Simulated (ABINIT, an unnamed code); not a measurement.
## Praseodymium: heat capacity C_V against temperature, fitted and tested on a withheld row

This is not the structure that Pr takes at ambient pressure and room temperature; it is a model or a phase of other conditions.

System: Praseodymium, 2 Pr in the cell, space group P6_3/mmc. Cell as run: a = 3.741, b = 3.741, c = 6.056 Å, angles 90.0, 90.0, 120.0°, 2 atoms.

Method: DFT PBE, scalar-relativistic, plane waves, PseudoDojo norm-conserving, 4f in core pseudopotentials (ABINIT 10.8.3). Settings shared by all rows: cutoff 22 Ha, 9×9×6 k-mesh, nonlocal form Legendre, Gaussian occupations, smearing width 0.01 Ha, 3×3×2 q-mesh, DOS mesh 14×14×7. The files freeze the 4f shell of Pr into the core, so its moment is left out. These are harmonic frequencies at zero temperature: anharmonic shifts and linewidths and thermal expansion are left out. Spin-orbit coupling is left out, which can matter for the heavy elements here. The 4f electrons are frozen in the core as for a trivalent ion, so their moments and any magnetic order are left out. Electron-phonon sums were run after this but are left out, since no second program bore their λ out within 30 %; a λ that a log prints is not taken as a result. The cutoff lies under the value recommended for these files.

Harmonic thermodynamic functions per atom, summed over the density of states scaled to three modes an atom; melting is ignored.

The table, with one value held back:

```tsv
temperature (K)	heat capacity C_V (J/mol-atom/K)
0	0.00
50	18.41
100	23.01
200	24.44
300	?
400	24.82
500	24.86
600	24.89
700	24.90
800	24.91
900	24.92
1000	24.92
```

Q: Fit the rows given and predict the heat capacity C_V at temperature = 300 K.

**Law.** At high temperature the harmonic heat capacity approaches 3R as C_V = 3R (1 − Θ²/20T² + b/T⁴), a parabola in 1/T², with Θ the second-moment Debye temperature. Only rows above 0.85 × 3R are used. In symbols, C_V = c0 + c1 w + c2 w², w = 10⁴/T², with heat capacity C_V in J/mol-atom/K.

**Fit.** Least squares on 9 rows gives c0 = 24.9432, c1 = -2.0346 and c2 = 0.10142.

```tsv
temperature (K)	w	computed	fit	computed − fit
100	1	23.01	23.010	0.000
200	0.25	24.44	24.441	-0.001
400	0.0625	24.82	24.816	0.004
500	0.04	24.86	24.862	-0.002
600	0.027778	24.89	24.887	0.003
700	0.020408	24.90	24.902	-0.002
800	0.015625	24.91	24.911	-0.001
900	0.012346	24.92	24.918	0.002
1000	0.01	24.92	24.923	-0.003
```

The intercept, 24.94, stands against 3R = 24.94 J/(mol K). From the linear term, Θ = √(−20 × 10⁴ c1 / c0) = 128 K.

**Prediction.** At temperature = 300 K, w = 0.11111, so the law predicts 24.718 J/mol-atom/K. The computed value is 24.72 J/mol-atom/K, within one unit of its last digit of the prediction. The row lies between fitted rows, so this is an interpolation. The miss is of the size of the rounding of the printed values.

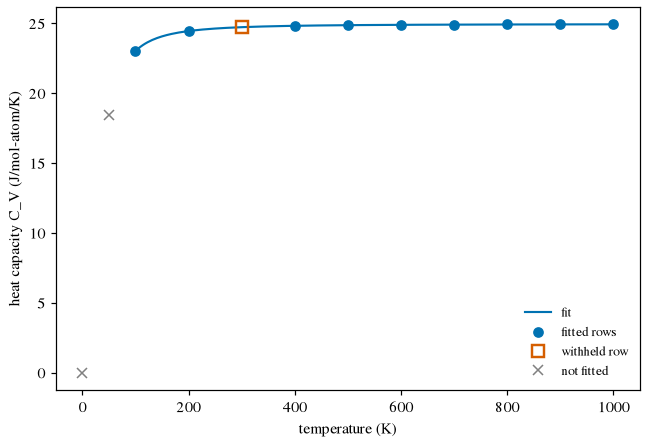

The rows, the fitted law and the withheld row.

Wall times in the study that this comes from, which may hold more runs than are used here (ABINIT, PBE, Pr, 2 atoms, k-mesh 9×9×6, cutoff 22 Ha), on shared hosts:

| run | q-mesh | hardware | wall time |
| --- | --- | --- | --- |
| single point | – | 4 MPI ranks of Arm Neoverse V2 | 17 s |
| phonons by linear response | 3×3×2 | 4 MPI ranks of Arm Neoverse V2 | 28 min |
| phonon density of states | 3×3×2 | 1 thread of Arm Neoverse V2 | 0.54 s |

Each time is that of one step. Some steps read the files of earlier runs, which need not all be listed here.

[Host names and launcher messages were left out of these logs when they were recorded.]

[Logs are printed without paths, hosts, clocks, repeated set-up lines and the standing remarks that a program may print on its own settings, such as how far it seeks lower states.]

[Hosts, paths, dates, database ids (printed as entryN), source tags and the programs' standing remarks are cut or masked in the printed files.]
